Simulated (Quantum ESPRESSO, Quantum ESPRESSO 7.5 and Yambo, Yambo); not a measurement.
## Converging GW for MgO (Fm-3m) in Yambo

Aim: raise bands and screening cutoff together for MgO (Fm-3m) and follow gap.

Program: Quantum ESPRESSO 7.5 and Yambo 5.3.0. Level of theory: PBE and many-body steps on it, plane waves. Results are calculated unless marked as measured.

## (1) The starting structure

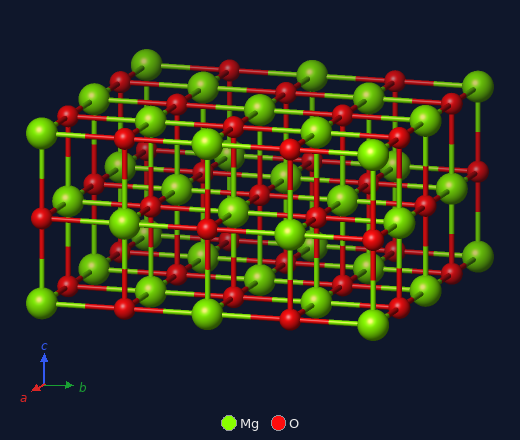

The starting structure, seen slightly off an axis (magnesium green, oxygen red). 2×2×1 cells are drawn. This picture shows the conventional cell, with its axes. Some periodic images of atoms are drawn too.

Structure file:

```cif
data_structure
_symmetry_space_group_name_H-M 'P 1'
_symmetry_Int_Tables_number 1
_cell_length_a 2.9656
_cell_length_b 2.9656
_cell_length_c 2.9656
_cell_angle_alpha 60.000
_cell_angle_beta 60.000
_cell_angle_gamma 60.000
_cell_volume 18.44
loop_
_atom_site_label
_atom_site_type_symbol
_atom_site_fract_x
_atom_site_fract_y
_atom_site_fract_z
_atom_site_occupancy
Mg1 Mg 0.00000 0.00000 0.00000 1
O2 O 0.50000 0.50000 0.50000 1
```

The cell and positions are those that the Materials Project relaxed with its own functionals (PBE, PBE+U or r2SCAN), kept fixed.

## (2) Empty states on the mesh, 8×8×8 mesh, 225 bands

This step: Quantum ESPRESSO 7.5; DFT, PBE, plane waves, norm-conserving pseudopotentials.

The sums over transitions need many empty states on a uniform mesh; this step solves for them.

Input file pw.in:

```
&control
  calculation = 'nscf'
  prefix = 'x'
  outdir = 'o'
  pseudo_dir = 'pseudo'
/
&system
  ibrav = 0
  nat = 2
  ntyp = 2
  ecutwfc = 76.0
  nbnd = 225
  force_symmorphic = .true.
/
&electrons
  conv_thr = 1e-9
  electron_maxstep = 80
  diago_full_acc = .true.
  diago_thr_init = 5e-6
/
ATOMIC_SPECIES
  Mg 24.305 Mg.upf
  O 15.999 O.upf
CELL_PARAMETERS angstrom
  -0.0000000000 2.0970013927 2.0970013927
  2.0970013927 -0.0000000000 2.0970013927
  2.0970013927 2.0970013927 -0.0000000000
ATOMIC_POSITIONS crystal
  Mg 0.0000000000 0.0000000000 0.0000000000
  O 0.5000000000 0.5000000000 0.5000000000
K_POINTS automatic
  8 8 8 0 0 0
```

The run is started by

```bash
> OMP_NUM_THREADS=1 mpirun -n 8 pw.x -nk 4 -in pw.in > pw.out
```

The program printed:

```text
Program PWSCF v.7.5 starts

     This program is part of the open-source Quantum ESPRESSO suite
     for quantum simulation of materials; please cite
         "P. Giannozzi et al., J. Phys.:Condens. Matter 21 395502 (2009);
         "P. Giannozzi et al., J. Phys.:Condens. Matter 29 465901 (2017);
         "P. Giannozzi et al., J. Chem. Phys. 152 154105 (2020);
     in publications or presentations arising from this work. More details at

     Atomic positions and unit cell read from directory:
     o/x.save/

     Message from routine setup:
[...]
296.7367

          k = 0.1768 0.1768-0.1768 (  1390 PWs)   bands (ev):

[...]
136.6250 138.6922 139.5210 139.5210 141.4234 141.4234 143.7567 147.0647
     [... 17 further rows ...]
   293.5458 293.9473 293.9473 294.3713 296.4285 296.4718 296.4718 297.1154
   297.3947

          k = 0.2652 0.2652-0.2652 (  1410 PWs)   bands (ev):

     [... further k-points ...]

     highest occupied, lowest unoccupied level (ev):     8.2133   13.1082

     XML data file, pseudopotentials, collected wavefunctions

=------------------------------------------------------------------------------=
   JOB DONE.
=------------------------------------------------------------------------------=
```

Run time: 29 s. Hardware: 8 MPI ranks of Arm Neoverse N1, shared host; peak memory 0.5 GiB; 3.9 min of CPU time.

This step gave:

```yaml
gap: 4.895 eV
k_of_the_valence_top: 0, 0, 0
k_of_the_conduction_bottom: 0, 0, 0
least_direct_gap: 4.895 eV
k_points_computed: 29
lowest_point_of_the_top_converged_band_above_the_valence_top: 282.5542 eV
```

On this mesh the gap is 4.895 eV.

The density comes from a self-consistent run that is not shown.

## (3) Conversion and set-up

This step: Yambo 5.3.0; conversion and set-up on PBE, plane waves, norm-conserving pseudopotentials.

The states are converted to the many-body program's format and the q mesh is built.

The run is started by

```bash
> (cd o/x.save; p2y > p2y.log; mv SAVE ../..); yambo > setup.log
```

The program printed:

```text
 Yambo, version 5.3.0

 [02] CORE Variables Setup
 =========================

  [02.01] Unit cells
  ==================

  Cell kind             :  FCC
  Atoms in the cell     :  Mg  O
  number of Mg atoms    :  1
  number of O  atoms    :  1

  List of atomic masses
  Mass of Mg    :  24.30500
  Mass of O     :  15.99900

  List of atomic coordinates    : [cc]
  Mg1       :  0.000000  0.000000  0.000000  order 1
  O1       :  3.962758  3.962758  3.962758  order 2

  Alat factors          :  3.962758  3.962758  3.962758 [a.u.]
  Direct lattice volume :  124.4580 [a.u.]
[...]
Q [ 1]         [rlu]:  0.000000  0.000000  0.000000
 Q [ 2]         [rlu]: -0.32851E-17 -0.32851E-17  0.12500
 Q [ 3]         [rlu]: -0.65702E-17 -0.65702E-17  0.25000
[...]
Q [ 8]         [rlu]: -0.65702E-17  0.12500      0.37500
 Q [ 9]         [rlu]:  0.60166E-16  0.12500      0.50000
 Q [10]         [rlu]:  0.13140E-16  0.12500     -0.37500
     [... 17 further rows ...]
 Q [28]         [rlu]:  0.125000 -0.500000 -0.375000
 Q [29]         [rlu]:  0.250000 -0.500000 -0.250000

  [03.01] X indexes
  =================

   [03.01.01] Sigma indexes
   ========================

 [06] Game Over & Game summary
```

## (4) 35 bands, 122.5 eV

G0W0 replaces the xc potential by the self-energy, built once from these orbitals. Only a window of levels is corrected, while the sums run over the empty bands that the input names.

This step: G0W0 on PBE, plane waves, norm-conserving pseudopotentials.

Input file gw1.in:

```
HF_and_locXC
gw0
dyson
ppa
em1d
rim_cut
RandQpts= 1000000
RandGvec= 1 RL
EXXRLvcs= 76 Ry
VXCRLvcs= 304 Ry
Chimod= "HARTREE"
% BndsRnXp
 1 | 35 |
%
NGsBlkXp= 9 Ry
% LongDrXp
 1 | 1 | 1 |
%
% GbndRnge
 1 | 35 |
%
DysSolver= "n"
ExtendOut
PPAPntXp= 27.21138 eV
% QPkrange
 1 | 1 | 7 | 10 |
%
```

The run is started by

```bash
> OMP_NUM_THREADS=1 mpirun -n 8 yambo -F gw1.in -J gw1 -C gw1 > gw1.log
```

The program printed:

```text
 Yambo, version 5.3.0

 [02] CORE Variables Setup
 =========================

  [... cell, symmetries and grids as in the set-up ...]

  [02.05] Energies & Occupations
  ==============================

  [X] === General ===
  [X] Electronic Temperature                        :  0.000000  0.000000 [eV K]
  [X] Bosonic    Temperature                        :  0.000000  0.000000 [eV K]
  [X] Finite Temperature mode                       : no
  [X] El. density                                   :  0.86755E+24 [cm-3]
  [X] Fermi Level                                   :  8.213321 [eV]

  [X] === Gaps and Widths ===
  [X] Conduction Band Min                           :  4.894832 [eV]
  [X] Valence Band Max                              :  0.000000 [eV]
  [X] Filled Bands                                  :   8
  [X] Empty Bands                                   :    9  225
  [X] Direct Gap                                    :  4.894832 [eV]
  [X] Direct Gap localized at k                     :  1
  [X] Indirect Gap                                  :  4.894832 [eV]
  [X] Indirect Gap between kpts                     :  1  1
  [X] Last valence band width                       :  1.776111 [eV]
  [X] 1st conduction band width                     :  6.880121 [eV]

 [03] Transferred momenta grid and indexing
 ==========================================

 IBZ Q-points                                      :  29
 BZ  Q-points                                      :   512

 K/Q-points units:
 rlu = crystal or reduced units; cc = cartesian coordinates; iku = interal k-units

 Q [ 1]         [rlu]:  0.000000  0.000000  0.000000
 Q [ 2]         [rlu]: -0.32851E-17 -0.32851E-17  0.12500
 Q [ 3]         [rlu]: -0.65702E-17 -0.65702E-17  0.25000
 Q [ 4]         [rlu]:  0.33905E-17  0.33905E-17  0.37500
 Q [ 5]         [rlu]:  0.13140E-16  0.13140E-16 -0.50000
 Q [ 6]         [rlu]: -0.67787E-18  0.12500      0.12500
 Q [ 7]         [rlu]: -0.69125E-17  0.12500      0.25000
 Q [ 8]         [rlu]: -0.65702E-17  0.12500      0.37500
 Q [ 9]         [rlu]:  0.60166E-16  0.12500      0.50000
 Q [10]         [rlu]:  0.13140E-16  0.12500     -0.37500
     [... 17 further rows ...]
 Q [28]         [rlu]:  0.125000 -0.500000 -0.375000
 Q [29]         [rlu]:  0.250000 -0.500000 -0.250000

 [04] Coloumb potential Random Integration (RIM)
 ===============================================

  [04.01] RIM initialization
  ==========================

  * Diagonal components only detected *

  8 x (sBL volume)        :  0.031141 [a.u.]
  sBZ random points       :  1000000
  Points outside the sBZ  :   7968281
  RL volume               :  1.993044 [a.u.]
  Integrated volume       :  2.000977 [a.u.]

  [04.02] RIM integrals
  =====================

  Gamma point sphere radius             :  0.057068 [a.u.]
  Points outside the sphere             :   800476
  [Int_sBZ(q=0) 1/q^2]*(Vol_sBZ)^(-1/3) =:  7.776341
                                 should be <:  7.795600

  Summary of Coulomb integrals for non-metallic bands |Q|[au] RIM/Bare

  Q [1] 0.100000E-4 0.997530 * Q [2] 0.171642 1.068862
  Q [6] 0.198195 1.067204 * Q [12] 0.280290 1.029264
  Q [7] 0.328669 1.022872 * Q [3] 0.343283 1.020683
  Q [13] 0.396390 1.016961 * Q [11] 0.431956 1.014228
  Q [22] 0.443177 1.014089 * Q [8] 0.485476 1.012339
  Q [14] 0.514925 1.011441 * Q [4] 0.514925 1.011454
[...]
Q [27] 0.714602 1.007600 * Q [24] 0.741577 1.007368
  Q [26] 0.761182 1.007327 * Q [21] 0.792779 1.007291
  Q [28] 0.817178 1.007124 * Q [20] 0.840869 1.006551
  Q [29] 0.886354 1.006669

 [WARNING] [Xp] User bands 1-35 break level degeneracy

 [05] Dipoles
 ============

  [05.01] Setup: observables and procedures
  =========================================

 [06] Dynamic Dielectric Matrix (PPA)
 ====================================

 [SLK-Inversion]  Pools        :  2
 [SLK-Inversion]  BLACS grid   :  2  2

 [WR./gw1//ndb.pp]---------------------------------------------------------------
  Brillouin Zone Q/K grids (IBZ/BZ)                :    29   512    29   512
  RL vectors                                       :  1893 [WF]
  Coulomb cutoff potential                         : none
  Electronic Temperature                           :  0.000000 [K]
  Bosonic    Temperature                           :  0.000000 [K]
  PPA    diel. fun.  energies                      : Perdew, Burke & Ernzerhof(X)+Perdew, Burke & Ernzerhof(C)
  wavefunctions                                    : Perdew, Burke & Ernzerhof(X)+Perdew, Burke & Ernzerhof(C)
  Global Gauge                                     : length
  X matrix size                                    :   65
  X band range                                     :    1   35
  X e/h energy range                               : -1.000000 -1.000000 [eV]
  X Time ordering                                  : R
  X Hxc Kernel                                     : HARTREE
  X Drude frequency                                :  0.000000  0.000000
  X poles                                          :  100.0000 [o/o]
  RL vectors in the sum                            :  1893
  [r,Vnl] included                                 : yes
  Field direction                                  :  0.577350E-5  0.577350E-5  0.577350E-5
  BZ energy Double Grid                            : no
  BZ energy DbGd points                            : 0
  BZ Q point size factor                           : -1.000000
  X Optical Averaged directions                    : none

 [07] Local Exchange-Correlation + Non-Local Fock
 ================================================

 [VXC] Plane waves :  11113
 [EXS] Plane waves :  1459

 QP @ state[ 1 ] K range:  1  1
 QP @ state[ 1 ] b range:   7  10

 [xc] Functional : Perdew, Burke & Ernzerhof(X)+Perdew, Burke & Ernzerhof(C)
 [xc] LIBXC used to calculate xc functional
  PP Number of Atomic Species                      :  2
  NLCC RL compoments                               :  11113
  PP Number of Atomic Species                      :  2
  NLCC RL compoments                               :  11113

 [xc] E_xc :  -11.59297 [Ha]
      E_xc :  -23.18594 [Ry]

  Local XC kind (lXC) : Perdew, Burke & Ernzerhof(X)+Perdew, Burke & Ernzerhof(C)
  Non-Local XC kind (nlXC) : Hartree-Fock

  Corrections @ K [1] :  [eV]
 <7|nlXC|7> = -25.61611  0.10830E-16 <7|lXC|7> = -20.15353 -0.75530E-15
 <8|nlXC|8> = -25.61611  0.21430E-17 <8|lXC|8> = -20.15353  0.67307E-20
 <9|nlXC|9> = -9.030789 -0.81565E-18 <9|lXC|9> = -13.56162 -0.94412E-16
 <10|nlXC|10> = -3.745185 -0.15872E-18 <10|lXC|10> = -9.643495  0.70799E-16

 [08] Dyson equation: Newton solver
 ==================================

  [08.01] G0W0 (W PPA)
  ====================

  [  GW  ] Bands range     :    1   35
  [GW/PPA] G damping       :  0.100000 [eV]

  QP @ state[ 1 ] K range:  1  1
  QP @ state[ 1 ] b range:   7  10

   Sc/G bands                                       :    1   35
   Sc/G damping                                     :  0.100000 ev
   Sc bands terminator                              : no
   Sx RL components                                 :  1459

   QP @ state[ 1 ] K range                          :  1  1
   QP @ state[ 1 ] b range                          :   7  10
   GF energies kind                                 : Perdew, Burke & Ernzerhof(X)+Perdew, Burke & Ernzerhof(C)
   GF WF`s kind                                     : Perdew, Burke & Ernzerhof(X)+Perdew, Burke & Ernzerhof(C)
   Xs energies kind                                 : Perdew, Burke & Ernzerhof(X)+Perdew, Burke & Ernzerhof(C)
   Xs WF`s kind                                     : Perdew, Burke & Ernzerhof(X)+Perdew, Burke & Ernzerhof(C)

 [11] Game Over & Game summary
```

This step gave:

```
G0W0 gap on the points computed              : 7.010 eV
starting gap on the mesh                     : 4.895 eV
k of the valence top                         : 0, 0, 0
k of the conduction bottom                   : 0, 0, 0
least direct G0W0 gap on the computed points : 7.010 eV
Z at the valence top                         : 0.8066
Z at the conduction bottom                   : 0.8546
```

The gap on the mesh goes from 4.89 eV to 7.01 eV, a correction of +2.12 eV.

(Continued in part 2 of 2.)

[Paths, hosts, dates, memory and timing lines, banners, echoed tables and standing remarks are left out of the program output.]

[Logs are printed without paths, hosts, clocks, repeated set-up lines and the standing remarks that a program may print on its own settings, such as how far it seeks lower states.]

[Runs of the session that timed out or met a known fault of the program may be left out.]

[Hosts, paths, dates, database ids (printed as entryN), source tags and the programs' standing remarks are cut or masked in the printed files.]
